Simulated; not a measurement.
**Geometry relaxation, with input and output: Ta₂O₅ (part 1 of 2)**

The run: geometry relaxation of Ta₂O₅ (Cm, 21 atoms in the cell). Method and program: DFT r2SCAN, scalar-relativistic, plane waves, PAW, no spin polarisation.

The structure derives from a Materials Project entry. It belongs to a series of runs on one base structure; here: the database's cell, atoms relaxed.

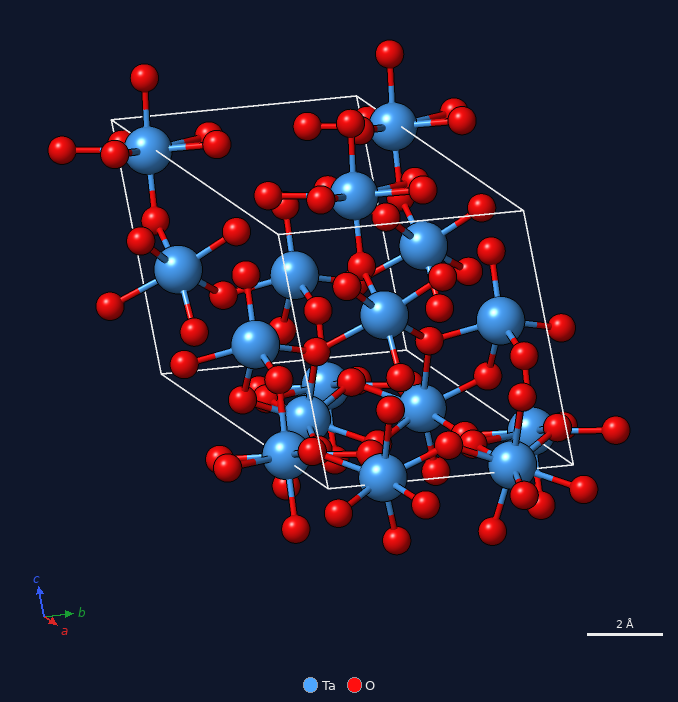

Figure 1. The starting structure (ball-and-stick view of the cell 2 times as large as that of the calculation, set on its symmetry axes, seen slightly off an axis; bonded neighbours outside the cell are drawn too). An atom can appear more than once, as a periodic image.

### Key numbers

| quantity | value |
| --- | --- |
| outcome | converged |
| space group (tolerance 0.01 Å) | Cm (8) |
| electrons treated | 168 |
| free energy | −68219.3778 eV |
| Fermi energy | 9.203 eV |
| gap on the k-point mesh | 3.65 eV |
| pressure | −0.59 GPa |
| final volume | 269.41 Å³ |
| largest force (length of the vector) at the end | 0.009 eV/Å |
| final cell | a = 7.233 Å, b = 7.233 Å, c = 7.162 Å, α = 117.54°, β = 117.54°, γ = 57.87° |
| hardware | 4 threads of Intel Xeon @ 2.50GHz (Skylake/Cascade Lake), 189 GiB of memory available, shared host |
| wall time | 6.6 min (CPU time 24 min) |
| peak memory | 1.8 GiB |

### Notes

Warnings of the run: the SCF threshold is looser than advised for the printed stress. Spin–orbit coupling is left out, which matters for Ta.

### Input
```yaml
crystal:
  lattice:
    - [6.3302818026, -3.4993525039, 0.0]
    - [6.3302818026, 3.4993525039, 0.0]
    - [-3.7831824217, 0.0, 6.0809999688]
  atoms:
    - { symbol: Ta, position: [0.77813898, 0.25031091, 0.98481918] }
    - { symbol: Ta, position: [0.78820361, 0.78820361, 0.0251664] }
    - { symbol: Ta, position: [0.25031091, 0.77813898, 0.98481918] }
    - { symbol: Ta, position: [0.74062032, 0.74062032, 0.47234404] }
    - { symbol: Ta, position: [0.30816036, 0.30816036, 0.57177829] }
    - { symbol: Ta, position: [0.24397888, 0.24397888, 0.97849452] }
    - { symbol: O, position: [0.96202356, 0.96202356, 0.07956646] }
    - { symbol: O, position: [0.83239466, 0.83239466, 0.3214548] }
    - { symbol: O, position: [0.63172327, 0.09359596, 0.64986082] }
    - { symbol: O, position: [0.8716974, 0.45512843, 0.96481052] }
    - { symbol: O, position: [0.56512729, 0.16371416, 0.03054151] }
    - { symbol: O, position: [0.71427035, 0.71427035, 0.70631622] }
    - { symbol: O, position: [0.81872585, 0.42846196, 0.28852985] }
    - { symbol: O, position: [0.47217312, 0.47217312, 0.86341516] }
    - { symbol: O, position: [0.27915047, 0.27915047, 0.2850848] }
    - { symbol: O, position: [0.45512843, 0.8716974, 0.96481052] }
    - { symbol: O, position: [0.16371416, 0.56512729, 0.03054151] }
    - { symbol: O, position: [0.42846196, 0.81872585, 0.28852985] }
    - { symbol: O, position: [0.09359596, 0.63172327, 0.64986082] }
    - { symbol: O, position: [0.19313415, 0.19313415, 0.6584376] }
    - { symbol: O, position: [0.05941293, 0.05941293, 0.88015357] }
basis:
  ecutwfc: 500
kpoints:
  mp_grid: { grid: [4, 4, 4] }
hamiltonian:
  xc: r2scan
scf:
  occupations: { method: gaussian, width: 0.02 }
output:
  forces: true
  stress: true
  eigenvalues: true
relax:
  adjacent_minimum: "off"
  f_tol: 0.01
  max_steps: 40
```

Launched with:
```bash
dft run input.yaml --threads 4 --pin off --max-ram 10240MiB --backend cpu --events-out ev --progress --plain --runs-dir out
```

### Output
```
Warning: output.stress: scf.convergence.dr2_threshold = 1e-7 eV (the SCF's general default) is looser than the 2.1e-9 eV advised for a printed stress (1e-10 eV for each atom of the cell: 21). What an SCF threshold leaves in a stress goes as its square root, and in the free energy as the threshold itself, and one threshold admits the most on a small cell: of the crystals measured, under no hybrid functional and no lock of the moments, on runs that ended without the residual-converged pass, on stresses that held no estimate of that error, the worst erred by over 100 MPa in a component at 1e-7 eV an atom and by under 5 at 1e-10. Every solve of this run answers to scf.convergence.dr2_threshold, and the tensor of one is reported: a single SCF on the reported geometry and on this run's grids (its basis.xc_grid and basis.ecutrho_ratio typed), with scf.convergence.dr2_threshold at 2.1e-9 eV or tighter, prints it and tightens no other solve. Else set scf.convergence.dr2_threshold to 2.1e-9 eV or tighter. The threshold is an SCF's pass mark: one that does not reach it within its budget of iterations ends unconverged, or closes short of it on a stop that the run arms, and scf.convergence.dr2_threshold's page says what that costs each kind of run
Engine: dft, x86_64-unknown-linux-gnu
Pseudopotentials: kind: paw
Pseudopotential: Ta, paw, valence charge 13, recommended cutoff 500 eV (meta_gga), Ta.paw
Pseudopotential: O, paw, valence charge 6, recommended cutoff 500 eV (meta_gga), O.paw
Functional definition: r2SCAN
  parameter k0 = 0.174
  parameter k1 = 0.065
  parameter a1 = 4.9479
  exchange = r2scan_x(k0 = k0, k1 = k1, a1 = a1)
  correlation = r2scan_c
Crystal: 21 atoms, lattice volume = 269.411 Å³
Basis set: ecut = 500 eV, 6829 PW (Γ), exchange–correlation on 216×216×216 points (64 copies of the dense FFT grid, shifted against one another)
Bands: 105, of which v1, the nominal top of the filled ones, is band 84 counted from 1 (83 counted from 0)
Symmetry: 2 space group operations
Space group: Cm (ITA 8), of the structure as read, at distance tolerance 6.5e-5 Å
k-points: 24 of 64 (time reversal used)
Non-local potential: Ta, projectors of the file, l = 0: 3, l = 1: 2, l = 2: 2, l = 3: 1
Non-local potential: O, projectors of the file, l = 0: 2, l = 1: 2, l = 2: 1
PAW form: soft (Blöchl's): semilocal exchange-correlation on the pseudo side does not see the compensation charge
PAW frozen core: Ta, regenerated for the run's functional (the file was generated under x = pbe(κ = 0.804, μ = 0.2195149727645171), c = pbe(β = 0.06672455060314922))
PAW frozen core: O, regenerated for the run's functional (the file was generated under x = pbe(κ = 0.804, μ = 0.2195149727645171), c = pbe(β = 0.06672455060314922))
PAW one-centre angular grid: Ta, 590 points (default); XC on 160 Gauss nodes
PAW one-centre angular grid: O, 302 points (default); XC on 160 Gauss nodes
Initial density: superposition of atomic densities (neutral atoms: chi_scale 0, normalization atom), corrected by the library's trained network
Initial wavefunctions: pseudopotential atomic-orbital guess
Functional: x = r2scan, c = r2scan; τ floored in thin density (d = 2e-4 eV/Å³)
SCF iter   1: F=—  HF=-68219.063387 eV  |F-HF|=—  |Δ(HF+E_count)|=         —  Δρ=1.19e-2  dr2=4.06e-1  dr2_τ=1.43e0  ethr=1.77e-3  ⟨swp⟩=7.0  Hψ=9704  notcnv=0  defer=129
preconditioner: auto → Resta (q_TF=auto, 2.522 Å⁻¹)  ε∞=5.0  [insulator: Δε(μ)=3.857 eV  Ē_g=12.446 eV  σ=0.020 eV  W_gap=1.00  n_scr=64 (ndim 8)  ℏωp=24.8 eV  f_vac=0.149  D(μ)=0.00/eV (n_scr^D=0)  ε∞_Penn≈5.0]
SCF iter   2: F=—  HF=-68219.367507 eV  |F-HF|=—  |Δ(HF+E_count)|=   3.04e-1  Δρ=5.97e-3  dr2=3.96e-2  dr2_τ=2.02e-2  ethr=2.42e-4  ⟨swp⟩=2.0  Hψ=4485  notcnv=0  defer=363
SCF iter   3: F=—  HF=-68219.372974 eV  |F-HF|=—  |Δ(HF+E_count)|=   5.47e-3  Δρ=2.60e-3  dr2=1.09e-2  dr2_τ=1.29e-3  ethr=2.36e-5  ⟨swp⟩=2.7  Hψ=3663  notcnv=0  defer=363
SCF iter   4: F=—  HF=-68219.374012 eV  |F-HF|=—  |Δ(HF+E_count)|=   1.04e-3  Δρ=5.64e-4  dr2=6.52e-4  dr2_τ=1.38e-4  ethr=6.51e-6  ⟨swp⟩=2.0  Hψ=3558  notcnv=0  defer=363
SCF iter   5: F=—  HF=-68219.373854 eV  |F-HF|=—  |Δ(HF+E_count)|=   1.57e-4  Δρ=1.93e-4  dr2=9.85e-5  dr2_τ=1.31e-5  ethr=3.88e-7  ⟨swp⟩=2.0  Hψ=3810  notcnv=0  defer=363
SCF iter   6: F=—  HF=-68219.373893 eV  |F-HF|=—  |Δ(HF+E_count)|=   3.82e-5  Δρ=7.17e-5  dr2=1.70e-5  dr2_τ=1.59e-6  ethr=5.86e-8  ⟨swp⟩=2.0  Hψ=3469  notcnv=0  defer=363
SCF iter   7: F=—  HF=-68219.373898 eV  |F-HF|=—  |Δ(HF+E_count)|=   5.57e-6  Δρ=4.03e-5  dr2=4.40e-6  dr2_τ=5.40e-7  ethr=1.01e-8  ⟨swp⟩=2.0  Hψ=3480  notcnv=0  defer=363
SCF iter   8: F=-68219.373898 eV  HF=-68219.373898 eV  |F-HF|=3.23e-7  |Δ(HF+E_count)|=   9.39e-9  Δρ=1.30e-5  dr2=6.35e-7  dr2_τ=5.36e-8  ethr=1.49e-9  ⟨swp⟩=13.5  Hψ=12109  notcnv=0
SCF 1 converged in 8 iterations: F = -68219.373898 eV  dr2 = 6.35e-7
  greatest PAW one-centre occupation: 0.998 electrons in one spin orbital (limit 2), on the Ta atom at site 4 (counted from 0), in its partial waves of l = 0
relax step   1: F+E_penalty+E_count = -68219.37389848 eV  Δ(F+E_penalty+E_count) = +0.000e0 eV  max|allowed force component| = 1.709e-1 eV/Å  Δτ_max = 0.0000 Å  (8 SCF iters, dr2 threshold 2.50e-6 eV, accepted)
Initial density: handed on by an earlier stage of this run
Initial wavefunctions: those handed on with the density
iter 1 solved again at ethr=8.55e-7 eV; its pass at ethr=3.10e-3 eV (dr2=1.44e-3 eV) is discarded
SCF iter   1: F=—  HF=-68219.371170 eV  |F-HF|=—  |Δ(HF+E_count)|=         —  Δρ=1.08e-3  dr2=1.54e-3  dr2_τ=4.08e-2  ethr=8.55e-7  ⟨swp⟩=2.0  Hψ=7360  notcnv=0  defer=360
preconditioner: auto → Resta (q_TF=auto, 2.522 Å⁻¹)  ε∞=5.1  [insulator: Δε(μ)=3.643 eV  Ē_g=12.296 eV  σ=0.020 eV  W_gap=1.00  n_scr=64 (ndim 8)  ℏωp=24.8 eV  f_vac=0.151  D(μ)=0.00/eV (n_scr^D=0)  ε∞_Penn≈5.1]
SCF iter   2: F=—  HF=-68219.376834 eV  |F-HF|=—  |Δ(HF+E_count)|=   5.66e-3  Δρ=5.85e-4  dr2=4.92e-4  dr2_τ=5.74e-5  ethr=8.55e-7  ⟨swp⟩=2.0  Hψ=4175  notcnv=0  defer=360
SCF iter   3: F=—  HF=-68219.376870 eV  |F-HF|=—  |Δ(HF+E_count)|=   3.65e-5  Δρ=1.60e-4  dr2=4.51e-5  dr2_τ=1.52e-5  ethr=2.93e-7  ⟨swp⟩=2.0  Hψ=3542  notcnv=0  defer=360
SCF iter   4: F=—  HF=-68219.376881 eV  |F-HF|=—  |Δ(HF+E_count)|=   1.08e-5  Δρ=6.71e-5  dr2=8.40e-6  dr2_τ=1.63e-6  ethr=2.68e-8  ⟨swp⟩=2.0  Hψ=3895  notcnv=0  defer=360
SCF iter   5: F=-68219.376882 eV  HF=-68219.376882 eV  |F-HF|=5.77e-7  |Δ(HF+E_count)|=   8.93e-7  Δρ=2.74e-5  dr2=1.30e-6  dr2_τ=1.37e-7  ethr=1.09e-9  ⟨swp⟩=11.3  Hψ=12496  notcnv=0
SCF 2 converged in 5 iterations: F = -68219.376882 eV  dr2 = 1.30e-6
relax step   2: F+E_penalty+E_count = -68219.37688230 eV  Δ(F+E_penalty+E_count) = -2.984e-3 eV  max|allowed force component| = 5.300e-2 eV/Å  Δτ_max = 0.0134 Å  (5 SCF iters, dr2 threshold 1.83e-6 eV, accepted)
SCF iter   1: F=—  HF=-68219.377218 eV  |F-HF|=—  |Δ(HF+E_count)|=         —  Δρ=3.32e-4  dr2=1.57e-4  dr2_τ=3.48e-3  ethr=7.75e-7  ⟨swp⟩=2.0  Hψ=5049  notcnv=0  defer=360
preconditioner: auto → Resta (q_TF=auto, 2.522 Å⁻¹)  ε∞=5.1  [insulator: Δε(μ)=3.646 eV  Ē_g=12.299 eV  σ=0.020 eV  W_gap=1.00  n_scr=64 (ndim 8)  ℏωp=24.8 eV  f_vac=0.151  D(μ)=0.00/eV (n_scr^D=0)  ε∞_Penn≈5.1]
SCF iter   2: F=—  HF=-68219.377420 eV  |F-HF|=—  |Δ(HF+E_count)|=   2.02e-4  Δρ=1.80e-4  dr2=4.66e-5  dr2_τ=6.27e-6  ethr=9.37e-8  ⟨swp⟩=2.0  Hψ=4719  notcnv=0  defer=360
SCF iter   3: F=—  HF=-68219.377425 eV  |F-HF|=—  |Δ(HF+E_count)|=   4.98e-6  Δρ=7.15e-5  dr2=1.07e-5  dr2_τ=2.43e-6  ethr=2.77e-8  ⟨swp⟩=2.0  Hψ=3467  notcnv=0  defer=360
SCF iter   4: F=—  HF=-68219.377425 eV  |F-HF|=—  |Δ(HF+E_count)|=   7.56e-8  Δρ=1.99e-5  dr2=7.24e-7  dr2_τ=1.82e-7  ethr=6.38e-9  ⟨swp⟩=2.0  Hψ=3478  notcnv=0  defer=360
SCF iter   5: F=-68219.377426 eV  HF=-68219.377425 eV  |F-HF|=9.23e-8  |Δ(HF+E_count)|=   2.77e-7  Δρ=8.60e-6  dr2=1.64e-7  dr2_τ=1.28e-8  ethr=1.04e-10  ⟨swp⟩=10.0  Hψ=11485  notcnv=0
SCF 3 converged in 5 iterations: F = -68219.377426 eV  dr2 = 1.64e-7
relax step   3: F+E_penalty+E_count = -68219.37742559 eV  Δ(F+E_penalty+E_count) = -5.433e-4 eV  max|allowed force component| = 2.974e-2 eV/Å  Δτ_max = 0.0034 Å  (5 SCF iters, dr2 threshold 1.76e-7 eV, accepted)
SCF iter   1: F=—  HF=-68219.377641 eV  |F-HF|=—  |Δ(HF+E_count)|=         —  Δρ=2.59e-4  dr2=1.14e-4  dr2_τ=1.90e-3  ethr=5.07e-7  ⟨swp⟩=2.0  Hψ=4890  notcnv=0  defer=360
preconditioner: auto → Resta (q_TF=auto, 2.522 Å⁻¹)  ε∞=5.1  [insulator: Δε(μ)=3.647 eV  Ē_g=12.301 eV  σ=0.020 eV  W_gap=1.00  n_scr=64 (ndim 8)  ℏωp=24.8 eV  f_vac=0.151  D(μ)=0.00/eV (n_scr^D=0)  ε∞_Penn≈5.1]
SCF iter   2: F=—  HF=-68219.377831 eV  |F-HF|=—  |Δ(HF+E_count)|=   1.90e-4  Δρ=1.37e-4  dr2=3.18e-5  dr2_τ=3.60e-6  ethr=6.78e-8  ⟨swp⟩=2.0  Hψ=4666  notcnv=0  defer=359
SCF iter   3: F=—  HF=-68219.377660 eV  |F-HF|=—  |Δ(HF+E_count)|=   1.71e-4  Δρ=5.84e-5  dr2=7.15e-6  dr2_τ=1.52e-6  ethr=1.89e-8  ⟨swp⟩=2.0  Hψ=3470  notcnv=0  defer=359
SCF iter   4: F=—  HF=-68219.377660 eV  |F-HF|=—  |Δ(HF+E_count)|=   5.71e-8  Δρ=1.63e-5  dr2=4.71e-7  dr2_τ=9.48e-8  ethr=4.25e-9  ⟨swp⟩=2.0  Hψ=3479  notcnv=0  defer=359
SCF iter   5: F=—  HF=-68219.377660 eV  |F-HF|=—  |Δ(HF+E_count)|=   2.40e-7  Δρ=6.82e-6  dr2=1.07e-7  dr2_τ=8.54e-9  ethr=5.95e-11  ⟨swp⟩=10.0  Hψ=11362  notcnv=0
SCF iter   6: F=-68219.377660 eV  HF=-68219.377660 eV  |F-HF|=6.10e-9  |Δ(HF+E_count)|=   7.40e-8  Δρ=3.09e-6  dr2=2.61e-8  dr2_τ=2.89e-9  ethr=5.95e-11  ⟨swp⟩=4.0  Hψ=7801  notcnv=0
SCF 4 converged in 6 iterations: F = -68219.377660 eV  dr2 = 2.61e-8
relax step   4: F+E_penalty+E_count = -68219.37766047 eV  Δ(F+E_penalty+E_count) = -2.349e-4 eV  max|allowed force component| = 2.251e-2 eV/Å  Δτ_max = 0.0023 Å  (6 SCF iters, accepted)
SCF iter   1: F=—  HF=-68219.376822 eV  |F-HF|=—  |Δ(HF+E_count)|=         —  Δρ=5.21e-4  dr2=4.16e-4  dr2_τ=8.51e-3  ethr=2.88e-6  ⟨swp⟩=2.0  Hψ=5016  notcnv=0  defer=360
preconditioner: auto → Resta (q_TF=auto, 2.522 Å⁻¹)  ε∞=5.1  [insulator: Δε(μ)=3.649 eV  Ē_g=12.303 eV  σ=0.020 eV  W_gap=1.00  n_scr=64 (ndim 8)  ℏωp=24.8 eV  f_vac=0.151  D(μ)=0.00/eV (n_scr^D=0)  ε∞_Penn≈5.1]
SCF iter   2: F=—  HF=-68219.377952 eV  |F-HF|=—  |Δ(HF+E_count)|=   1.13e-3  Δρ=2.79e-4  dr2=1.07e-4  dr2_τ=1.31e-5  ethr=2.47e-7  ⟨swp⟩=2.0  Hψ=4726  notcnv=0  defer=360
SCF iter   3: F=—  HF=-68219.377784 eV  |F-HF|=—  |Δ(HF+E_count)|=   1.69e-4  Δρ=1.04e-4  dr2=2.16e-5  dr2_τ=4.79e-6  ethr=6.36e-8  ⟨swp⟩=2.0  Hψ=3591  notcnv=0  defer=360
SCF iter   4: F=—  HF=-68219.377784 eV  |F-HF|=—  |Δ(HF+E_count)|=   6.80e-7  Δρ=3.37e-5  dr2=1.69e-6  dr2_τ=4.29e-7  ethr=1.29e-8  ⟨swp⟩=2.0  Hψ=3538  notcnv=0  defer=360
SCF iter   5: F=—  HF=-68219.377785 eV  |F-HF|=—  |Δ(HF+E_count)|=   7.18e-7  Δρ=1.39e-5  dr2=3.16e-7  dr2_τ=3.10e-8  ethr=1.01e-9  ⟨swp⟩=2.0  Hψ=3407  notcnv=0  defer=360
SCF iter   6: F=-68219.377785 eV  HF=-68219.377785 eV  |F-HF|=2.41e-8  |Δ(HF+E_count)|=   2.07e-7  Δρ=4.85e-6  dr2=5.68e-8  dr2_τ=7.40e-9  ethr=9.50e-11  ⟨swp⟩=9.7  Hψ=10899  notcnv=0
SCF 5 converged in 6 iterations: F = -68219.377785 eV  dr2 = 5.68e-8
relax step   5: F+E_penalty+E_count = -68219.37778508 eV  Δ(F+E_penalty+E_count) = -1.246e-4 eV  max|allowed force component| = 1.403e-2 eV/Å  Δτ_max = 0.0065 Å  (6 SCF iters, dr2 threshold 1.60e-7 eV, accepted)
SCF iter   1: F=—  HF=-68219.377622 eV  |F-HF|=—  |Δ(HF+E_count)|=         —  Δρ=2.75e-4  dr2=1.08e-4  dr2_τ=2.57e-3  ethr=7.32e-7  ⟨swp⟩=2.0  Hψ=4848  notcnv=0  defer=358
preconditioner: auto → Resta (q_TF=auto, 2.522 Å⁻¹)  ε∞=5.1  [insulator: Δε(μ)=3.650 eV  Ē_g=12.303 eV  σ=0.020 eV  W_gap=1.00  n_scr=64 (ndim 8)  ℏωp=24.8 eV  f_vac=0.151  D(μ)=0.00/eV (n_scr^D=0)  ε∞_Penn≈5.1]
SCF iter   2: F=—  HF=-68219.377997 eV  |F-HF|=—  |Δ(HF+E_count)|=   3.75e-4  Δρ=1.46e-4  dr2=2.84e-5  dr2_τ=3.64e-6  ethr=6.44e-8  ⟨swp⟩=2.0  Hψ=4690  notcnv=0  defer=357
SCF iter   3: F=—  HF=-68219.377834 eV  |F-HF|=—  |Δ(HF+E_count)|=   1.63e-4  Δρ=4.69e-5  dr2=4.27e-6  dr2_τ=1.08e-6  ethr=1.69e-8  ⟨swp⟩=2.0  Hψ=3575  notcnv=0  defer=357
SCF iter   4: F=—  HF=-68219.377834 eV  |F-HF|=—  |Δ(HF+E_count)|=   4.50e-7  Δρ=1.75e-5  dr2=5.36e-7  dr2_τ=1.17e-7  ethr=2.54e-9  ⟨swp⟩=2.0  Hψ=3544  notcnv=0  defer=357
SCF iter   5: F=-68219.377835 eV  HF=-68219.377835 eV  |F-HF|=4.40e-8  |Δ(HF+E_count)|=   1.01e-7  Δρ=7.28e-6  dr2=8.76e-8  dr2_τ=9.11e-9  ethr=5.95e-11  ⟨swp⟩=9.9  Hψ=11629  notcnv=0
SCF 6 converged in 5 iterations: F = -68219.377835 eV  dr2 = 8.76e-8
relax step   6: F+E_penalty+E_count = -68219.37783456 eV  Δ(F+E_penalty+E_count) = -4.948e-5 eV  max|allowed force component| = 8.285e-3 eV/Å  Δτ_max = 0.0029 Å  (5 SCF iters, accepted)
iter 1 solved again at ethr=5.21e-11 eV; its pass at ethr=3.10e-3 eV (dr2=8.76e-8 eV) is discarded
SCF iter   1: F=—  HF=-68219.377835 eV  |F-HF|=—  |Δ(HF+E_count)|=         —  Δρ=7.28e-6  dr2=8.76e-8  dr2_τ=9.12e-9  ethr=5.21e-11  ⟨swp⟩=1.0  Hψ=7016  notcnv=0
SCF iter   2: F=-68219.377835 eV  HF=-68219.377835 eV  |F-HF|=2.26e-8  |Δ(HF+E_count)|=   3.32e-8  Δρ=4.20e-6  dr2=3.51e-8  dr2_τ=2.95e-9  ethr=5.21e-11  ⟨swp⟩=4.0  Hψ=7217  notcnv=0
SCF 7 converged in 2 iterations: F = -68219.377835 eV  dr2 = 3.51e-8
```

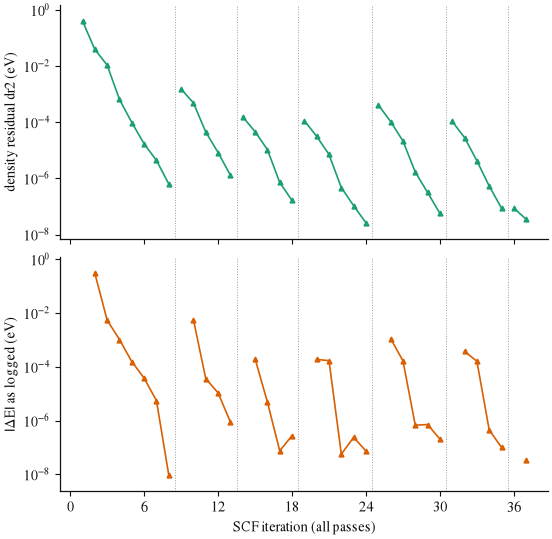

Figure 2. Convergence of the self-consistent field: density residual dr2 and size of the energy change against the SCF iteration. Dotted lines part the SCF passes that the log prints in full.

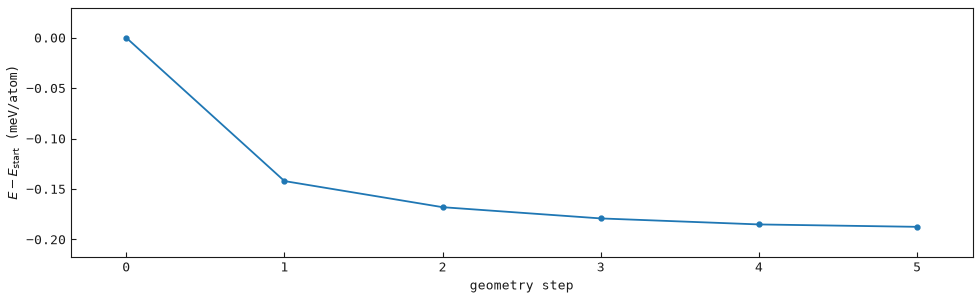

Figure 3. Progress of the relaxation, step by step (the first geometry is step 0 here and step 1 in the log). O20 moves most: 0.012 Å. By element the largest moves are O 0.012 Å, Ta 0.011 Å. The cell doesn't change. Distances before and after: Ta6–O10 2.261 → 2.269 Å, Ta6–O11 1.959 → 1.951 Å, Ta5–O20 1.860 → 1.854 Å, Ta4–O13 1.932 → 1.927 Å. The space group stays Cm (No. 8). After 5 geometry steps the energy has fallen by 0.2 meV per atom. The largest force component goes from 0.17 to 0.0083 eV/Å. (Atoms are counted from 1 in the order of the input.)

```
SCF converged after 2 iterations
Free energy (F): -68219.377835 eV
Harris-Foulkes:  -68219.377835 eV  (|F-HF|=2.26e-8)
Internal energy: -68219.377835 eV  (E = F + TS)
E sigma→0 (E₀):  -68219.377835 eV
Fermi energy:    9.202901 eV
--- Per-component energies (eV) ---
  E_band       = -1637.180684
  E_kinetic    = 4830.204325
  E_local      = -13345.906439  (includes V_loc(G=0)·N_el)
  E_nonlocal   = 796.568564
  E_hartree    = 5051.218347
  E_xc         = -2323.570216
  E_vxc        = -2909.614177  (∫ρ·V_xc dr)
  E_paw        = -52939.135011  (= ΣΔE_a)
  E_vpaw       = -1278.743821  (= ΣTr[D̂ρ^β])
  E_aug_tail   = 0.015689  (compensation charges beyond the density's cutoff)
  E_vtau       = 167.855615  (kinetic-family band-sum trace: ∫τ·v_τ [+ j·A + Jᵃ·Aᵃ] dr)
  E_ewald      = -10283.756298
  E_core_change = -5.016795  (= ΣΔE_core)
  E_smearing   = -0.000000  (= −TS)
  E_closure    = 0.000000  (closes the sum)
  Σ components = -68219.377835   (vs F -68219.377835, Δ=0.00e0)
```
